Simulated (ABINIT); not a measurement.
# The band structure of GaP

GaP, cubic, space group F4̄3m (No. 216); a = 5.450 Å. The plot shows bands taken from a PBE calculation by ABINIT (a plane-wave cutoff of 1225 eV). Dots are the computed points. Zero is the top of the valence band.

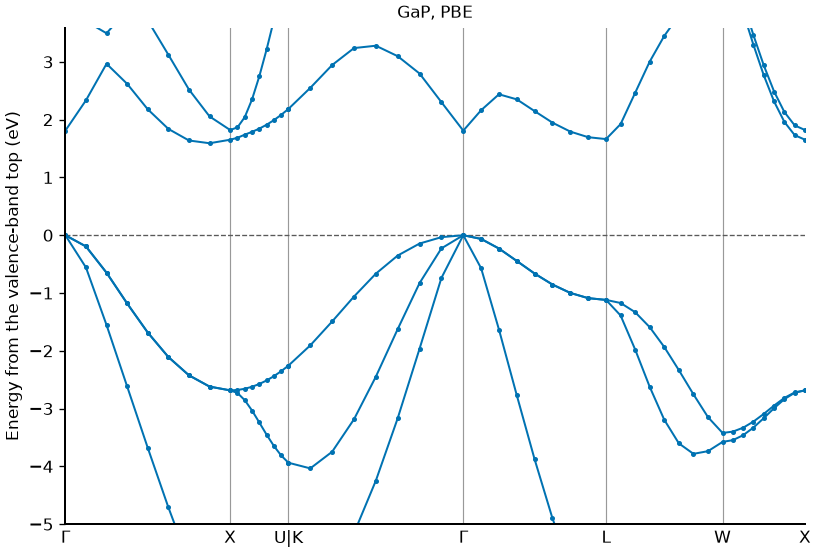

**Where on the path is the highest filled state?** At Γ.

**Where does the lowest empty state lie?** Between X and Γ (about 12 % of the way from X).

**Is the gap on this path direct, and how large is it?** Indirect, 1.59 eV; the smallest vertical gap is 1.81 eV.

PBE as a rule gives too small a gap, so the measured one is probably larger.

Measured cost of this study's runs, whether or not they are used above (ABINIT, PBE, GaP, 2 atoms, cutoff 45 Ha), all on 8 MPI ranks of Arm Neoverse V2, shared host:

| run | k-mesh | wall time |
| --- | --- | --- |
| SCF | 6×6×6 | 8 s |
| bands | – | 10 s |

Each time is that of one step. Some steps read the files of earlier runs, which need not all be listed here.
